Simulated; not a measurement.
# FH3OSiZn: a spread of methods and bases, part 2 of 2

Gaussian basis; the settings change from run to run. Earlier steps stand in the parts before.

### 7 RPBE/def2-SVP

Set apart from the defaults: charge -1, multiplicity 2, D3(BJ) dispersion, high accuracy.

in.yaml reads:

```yaml
crystal:
  periodic: [false, false, false]
  atoms:
    - {symbol: O, position_ang: [-0.872254, 0.307764, 0.886708]}
    - {symbol: Si, position_ang: [0.685325, 0.224027, 0.415830]}
    - {symbol: F, position_ang: [1.119498, -1.288447, 0.139182]}
    - {symbol: Zn, position_ang: [-1.729882, -1.125640, -2.406599]}
    - {symbol: H, position_ang: [-1.551088, 0.129455, 0.230679]}
    - {symbol: H, position_ang: [1.489331, 0.733193, 1.542375]}
    - {symbol: H, position_ang: [0.920270, 0.951649, -0.853874]}
basis:
  gaussian: {orbitals: def2-SVP}
total_charge: -1
magnetization: {spin_polarized: true, initial_magnetization: 1}
hamiltonian: {xc: {name: RPBE}, dispersion: d3bj}
accuracy: high
output: {forces: true}
```

Started as:

```console
> dft run in.yaml --threads 4 --pin off --events-out ev --progress --plain --max-ram 10444MiB
```

Output:

```text
Functional definition: RPBE
  name "RPBE"
  cite "Hammer, Hansen & Nørskov, Phys. Rev. B 59, 7413 (1999) doi:10.1103/PhysRevB.59.7413"
  cite "Perdew, Burke & Ernzerhof, Phys. Rev. Lett. 77, 3865 (1996) doi:10.1103/PhysRevLett.77.3865"
  parameter kappa = 0.804
  parameter beta = 0.06672455060314922
  exchange = rpbe_x(kappa = kappa, mu = beta*pi^2/3)
  correlation = pbe_c(beta = beta)
1791 factors; integrals over basis functions are off by at most 1.1e-8 eV
mean field evaluation 1: about -61091.7758 eV, gradient 2.6e1 eV
mean field evaluation 2: about -61082.6618 eV, gradient 5.3e1 eV
mean field evaluation 4: about -61094.3926 eV, gradient 3.5e0 eV
mean field evaluation 8: about -61094.4083 eV, gradient 1.6e-1 eV
mean field evaluation 16: about -61094.4085 eV, gradient 2.8e-4 eV
mean field evaluation 32: about -61092.7637 eV, gradient 6.4e0 eV
mean field -61094.40851961 eV, -2245.1781018184 hartree, gradient 7.3e-8 eV, S^2 0.750865; 2 other end points of the search recorded, 0 dependent functions left out
the calculation of the forces begins
reference -61094.40852331 eV, -2245.1781019542 hartree; 33, 32 occupied and 59, 60 virtual orbitals, 1791 factors
Total energy: -61095.03834833 eV, -2245.2012475967 hartree
Atom 0 at    -0.872254     0.307764     0.886708 Å, force     0.504257     0.953668     3.090089 eV/Å
Atom 1 at     0.685325     0.224027     0.415830 Å, force    -1.055983     1.041120    -1.081976 eV/Å
Atom 2 at     1.119498    -1.288447     0.139182 Å, force     1.107573    -2.024955    -0.164326 eV/Å
Atom 3 at    -1.729882    -1.125640    -2.406599 Å, force     0.058991     0.242429     0.378472 eV/Å
Atom 4 at    -1.551088     0.129455     0.230679 Å, force    -1.308278    -0.707389    -2.396542 eV/Å
Atom 5 at     1.489331     0.733193     1.542375 Å, force     0.309541     0.175492     0.467313 eV/Å
Atom 6 at     0.920270     0.951649    -0.853874 Å, force     0.383897     0.319635    -0.293030 eV/Å
Dipole moment:     0.318466     0.099764     0.131216 e Å
```

It took 2.8 s on 4 threads of Intel Xeon 6975P-C, shared host.

Largest force 3.273 eV/Å, ⟨S²⟩ 0.751.

### 8 r2SCANh/def2-mTZVP

Options: multiplicity 3, D3(BJ) dispersion, high accuracy, the search for lower states set to light.

in.yaml: that of step 7 with these lines changed.

```diff
@@ -11,7 +11,6 @@
 basis:
-  gaussian: {orbitals: def2-SVP}
-total_charge: -1
-magnetization: {spin_polarized: true, initial_magnetization: 1}
-hamiltonian: {xc: {name: RPBE}, dispersion: d3bj}
+  gaussian: {orbitals: def2-mTZVP}
+magnetization: {spin_polarized: true, initial_magnetization: 2}
+hamiltonian: {xc: {name: r2SCANh}, dispersion: d3bj}
 accuracy: high
-output: {forces: true}
+scf: {lower_state_search: light}
```

The command is unchanged.

Output:

```text
Warning: the engine holds no damping parameters fitted to this dispersion correction and functional, so the run takes those fitted to r2scanh beside the three-body term, which d3bj leaves out (hamiltonian.dispersion, under Limitations)
Functional definition: r2SCANh
  name "r2SCANh"
  cite "Bursch, Neugebauer, Ehlert & Grimme, J. Chem. Phys. 156, 134105 (2022) doi:10.1063/5.0086040"
  cite "Furness, Kaplan, Ning, Perdew & Sun, J. Phys. Chem. Lett. 11, 8208 (2020) doi:10.1021/acs.jpclett.0c02405"
  cite "Furness, Kaplan, Ning, Perdew & Sun, J. Phys. Chem. Lett. 11, 9248 (2020) doi:10.1021/acs.jpclett.0c03077"
  parent r2scan
  parameter a = 0.1
  parameter k0 = 0.174
  parameter k1 = 0.065
  parameter a1 = 4.9479
  exchange = (1 - a)*r2scan_x(k0 = k0, k1 = k1, a1 = a1) + a*exact_x
  correlation = r2scan_c
2104 factors; integrals over basis functions are off by at most 1.6e-8 eV
mean field evaluation 1: about -61096.2292 eV, gradient 5.0e1 eV
mean field evaluation 2: about -60909.1736 eV, gradient 1.4e2 eV
mean field evaluation 4: about -61105.9677 eV, gradient 1.5e1 eV
mean field evaluation 8: about -61106.7925 eV, gradient 5.8e-1 eV
mean field evaluation 16: about -61106.7959 eV, gradient 4.8e-3 eV
mean field evaluation 32: about -61106.7959 eV, gradient 2.4e-6 eV
mean field -61106.79588963 eV, -2245.6333292701 hartree, gradient 7.9e-8 eV, S^2 2.002051; 5 other end points of the search recorded, 0 dependent functions left out
reference -61106.79589408 eV, -2245.6333294335 hartree; 33, 31 occupied and 74, 76 virtual orbitals, 2104 factors
Total energy: -61106.83806974 eV, -2245.6348793605 hartree
```

Run time: 8.5 s. Hardware: 4 threads of Intel Xeon 6975P-C, shared host; peak memory 0.87 GiB.

⟨S²⟩ 2.002.

### 9 wPBEh/cc-pVTZ-DK

This run has charge -1, multiplicity 2, atoms shaken by 0.03 Å.

in.yaml reads:

```yaml
crystal:
  periodic: [false, false, false]
  atoms:
    - {symbol: O, position_ang: [-0.859186, 0.341327, 0.950080]}
    - {symbol: Si, position_ang: [0.677438, 0.228541, 0.422283]}
    - {symbol: F, position_ang: [1.071884, -1.275730, 0.116318]}
    - {symbol: Zn, position_ang: [-1.706360, -1.080173, -2.446539]}
    - {symbol: H, position_ang: [-1.602705, 0.128723, 0.309474]}
    - {symbol: H, position_ang: [1.496740, 0.660403, 1.558075]}
    - {symbol: H, position_ang: [0.963289, 0.981269, -0.808770]}
basis:
  gaussian: {orbitals: cc-pVTZ-DK}
total_charge: -1
magnetization: {spin_polarized: true, initial_magnetization: 1}
hamiltonian: {xc: {name: wPBEh}}
```

Same command.

Output:

```text
Functional definition: wPBEh
  name "wPBEh"
  cite "Heyd, Scuseria & Ernzerhof, J. Chem. Phys. 118, 8207 (2003) doi:10.1063/1.1564060"
  cite "Krukau, Vydrov, Izmaylov & Scuseria, J. Chem. Phys. 125, 224106 (2006) doi:10.1063/1.2404663"
  cite "Heyd & Scuseria, J. Chem. Phys. 120, 7274 (2004) doi:10.1063/1.1668634"
  cite "Ernzerhof & Perdew, J. Chem. Phys. 109, 3313 (1998) doi:10.1063/1.476928"
  cite "Perdew, Burke & Ernzerhof, Phys. Rev. Lett. 77, 3865 (1996) doi:10.1103/PhysRevLett.77.3865"
  parent pbe
  parameter a = 0.25
  parameter omega = 0.11/bohr
  exchange = wpbe_x - a*pbe_x_sr(omega) + a*exact_x_sr(omega)
  correlation = pbe_c
1419 factors; their error is unknown
82 factors; integrals over basis functions are off by at most 1.7e-5 eV
mean field evaluation 1: about -61569.2222 eV, gradient 2.5e1 eV
mean field evaluation 2: about -61566.8449 eV, gradient 4.4e1 eV
mean field evaluation 4: about -61571.1230 eV, gradient 2.2e0 eV
mean field evaluation 8: about -61571.1345 eV, gradient 8.4e-2 eV
mean field evaluation 16: about -61571.3337 eV, gradient 2.2e-3 eV
mean field evaluation 32: about -61570.9386 eV, gradient 3.1e0 eV
mean field -61571.33368634 eV, -2262.7047784240 hartree, gradient 8.2e-6 eV, S^2 0.752639; 6 other end points of the search recorded, 0 dependent functions left out
reference -61571.33373007 eV, -2262.7047800312 hartree; 33, 32 occupied and 171, 172 virtual orbitals, 1419 factors
Total energy: -61571.33373007 eV, -2262.7047800312 hartree
Relativity: scalar
```

Run time: 7.5 s. Hardware: 4 threads of Intel Xeon 6975P-C, shared host; peak memory 0.85 GiB.

⟨S²⟩ 0.753.

### 10 PBE/def2-SVP

This run has unrestricted orbitals, density fitting with def2-universal-jkfit.

in.yaml reads:

```yaml
crystal:
  periodic: [false, false, false]
  atoms:
    - {symbol: O, position_ang: [-0.872254, 0.307764, 0.886708]}
    - {symbol: Si, position_ang: [0.685325, 0.224027, 0.415830]}
    - {symbol: F, position_ang: [1.119498, -1.288447, 0.139182]}
    - {symbol: Zn, position_ang: [-1.729882, -1.125640, -2.406599]}
    - {symbol: H, position_ang: [-1.551088, 0.129455, 0.230679]}
    - {symbol: H, position_ang: [1.489331, 0.733193, 1.542375]}
    - {symbol: H, position_ang: [0.920270, 0.951649, -0.853874]}
basis:
  gaussian: {orbitals: def2-SVP, fitting: {mean_field: def2-universal-jkfit}}
magnetization: {spin_polarized: true, initial_magnetization: 0}
hamiltonian: {xc: {name: PBE}}
```

The command is unchanged.

Output:

```text
Functional definition: PBE
  name "PBE"
  cite "Perdew, Burke & Ernzerhof, Phys. Rev. Lett. 77, 3865 (1996) doi:10.1103/PhysRevLett.77.3865"
  parent pbe
  parameter kappa = 0.804
  parameter beta = 0.06672455060314922
  exchange = pbe_x(kappa = kappa, mu = beta*pi^2/3)
  correlation = pbe_c(beta = beta)
600 factors; integrals over basis functions are off by at most 3.4e-1 eV
mean field evaluation 1: about -61076.3842 eV, gradient 4.4e1 eV
mean field evaluation 2: about -61045.6893 eV, gradient 9.8e1 eV
mean field evaluation 4: about -61082.5050 eV, gradient 8.8e0 eV
mean field evaluation 8: about -61082.7319 eV, gradient 1.1e-1 eV
mean field -61082.73191809 eV, -2244.7489946270 hartree, gradient 6.4e-5 eV, S^2 0.000000; 0 other end points of the search recorded, 0 dependent functions left out
reference -61082.73196194 eV, -2244.7489962387 hartree; 32, 32 occupied and 60, 60 virtual orbitals, 600 factors
Total energy: -61082.73196194 eV, -2244.7489962387 hartree
```

Run time: 0.5 s. Hardware: 4 threads of Intel Xeon 6975P-C, shared host.

⟨S²⟩ 0.000.

### 11 The runs in one table

| level | charge | multiplicity | geometry | functions | energy (eV) | time |
| --- | --- | --- | --- | --- | --- | --- |
| BHLYP/x2c-TZVPPall | 0 | 1 | relaxed | 210 | -61582.312 | 6 s |
| RPA/def2-TZVPP | 0 | 1 | relaxed | 210 | -61077.386 | 2.3 s |
| BLYP/def2-mTZVP | 0 | 1 | relaxed | 107 | -61116.761 | 0.4 s |
| r2SCAN50/def2-SVP | 0 | 1 | relaxed | 92 | -61092.818 | 1.4 s |
| BHLYP/cc-pVTZ-DK | 0 | 1 | shaken | 204 | -61582.231 | 2.2 s |
| RPBE/def2-SVP | -1 | 2 | relaxed | 92 | -61095.038 | 2.8 s |
| r2SCANh/def2-mTZVP | 0 | 3 | relaxed | 107 | -61106.838 | 8.5 s |
| wPBEh/cc-pVTZ-DK | -1 | 2 | shaken | 204 | -61571.334 | 7.5 s |
| PBE/def2-SVP | 0 | 1 | relaxed | 92 | -61082.732 | 0.5 s |

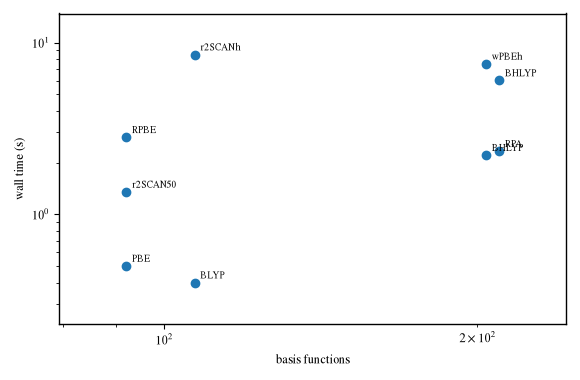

Wall time against the number of basis functions (shared host).

### 12 Summary of results

The summary covers parts 1 to 2.

| quantity | value |
| --- | --- |
| runs | 9 |
| quickest | BLYP/def2-mTZVP, 0.4 s |
| slowest | r2SCANh/def2-mTZVP, 8.5 s |
| spread of total energies, same state and geometry | 504.9 eV |
| dipole, same state and geometry | 1.76 to 1.98 D |

In words: r2SCANh/def2-mTZVP took 21 times as long as BLYP/def2-mTZVP. The jobs differ in tasks and options as well as level. The totals spread over 505 eV; they can't be compared across methods or bases. Some of these runs are scalar-relativistic and others not, which shifts the totals of all-electron atoms past neon by eV; core potentials, where a basis has them, take the core out of the total altogether. At the PBE0-D4/def2-TZVP geometry and in the same state, runs without warnings or point charges leave forces up to 1.16 eV/Å (BLYP/def2-mTZVP), against 3.5 eV/Å where the atoms were moved. At that geometry and state the dipole changes by 12 % between the lowest and highest value.
